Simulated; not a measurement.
**Single-point calculation of B₂H₄O₂**

B₂H₄O₂, SMILES BB(O)O, computed with RKS PBE-D4/def2-TZVPP.

The geometry is a minimum found at another level. The geometry comes from this level: PBE0-D4/def2-TZVP.

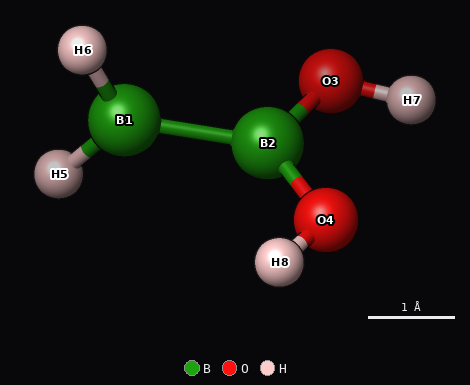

Fig. 1: The structure as given in the input (ball-and-stick view, seen at a tilt; atoms are numbered from 1 in the order of the input). Bond lengths as drawn: B–B 1.69 Å, B–H 1.20 Å, B–O 1.36 to 1.37 Å and H–O 0.96 Å.

The input
```yaml
crystal:
  periodic: [false, false, false]
  atoms:
    - {symbol: B, position_ang: [-0.665066, 1.132142, 0.151939]}
    - {symbol: B, position_ang: [0.291030, -0.249924, -0.067671]}
    - {symbol: O, position_ang: [1.605581, -0.078169, -0.380309]}
    - {symbol: O, position_ang: [-0.155375, -1.543584, 0.044866]}
    - {symbol: H, position_ang: [-1.266073, 1.639232, -0.752457]}
    - {symbol: H, position_ang: [-0.793630, 1.651907, 1.224118]}
    - {symbol: H, position_ang: [2.066860, -0.917770, -0.485611]}
    - {symbol: H, position_ang: [-1.083328, -1.633835, 0.265124]}
basis:
  gaussian: {orbitals: def2-TZVPP}
hamiltonian: {xc: pbe, dispersion: d4}
```

Machine: 2 threads of Arm Neoverse V1, 23 GiB of memory available, shared host.

Run as:
```bash
dft run in.yaml --threads 2 --pin off --events-out ev --progress --plain --max-ram 4352MiB
```

The program's output
```
Functional definition: PBE
  name "PBE"
  cite "Perdew, Burke & Ernzerhof, Phys. Rev. Lett. 77, 3865 (1996) doi:10.1103/PhysRevLett.77.3865"
  parent pbe
  parameter kappa = 0.804
  parameter beta = 0.06672455060314922
  exchange = pbe_x(kappa = kappa, mu = beta*pi^2/3)
  correlation = pbe_c(beta = beta)
876 factors; their error is unknown
mean field evaluation 1: about -5499.0258 eV, gradient 7.6e1 eV
mean field evaluation 2: about -5467.6994 eV, gradient 1.5e2 eV
mean field evaluation 4: about -5508.8582 eV, gradient 7.1e0 eV
mean field evaluation 8: about -5508.9976 eV, gradient 2.2e-1 eV
mean field evaluation 16: about -5508.9850 eV, gradient 7.6e-5 eV
mean field -5508.98502402 eV, -202.4514655086 hartree, gradient 7.6e-5 eV, S^2 0.000000; 0 other end points of the search recorded, 0 dependent functions left out
reference -5508.98506705 eV, -202.4514670898 hartree; 15, 15 occupied and 165, 165 virtual orbitals, 876 factors
Total energy: -5509.08786486 eV, -202.4552448399 hartree
```

Key numbers

- outcome: converged
- total energy: −5509.0879 eV
- mean-field energy: −5508.9851 eV
- dispersion energy: −0.1028 eV
- SCF solution under orbital rotations: stable
- wall time: 1.6 s (CPU time 3 s)
- peak memory: 0.16 GiB
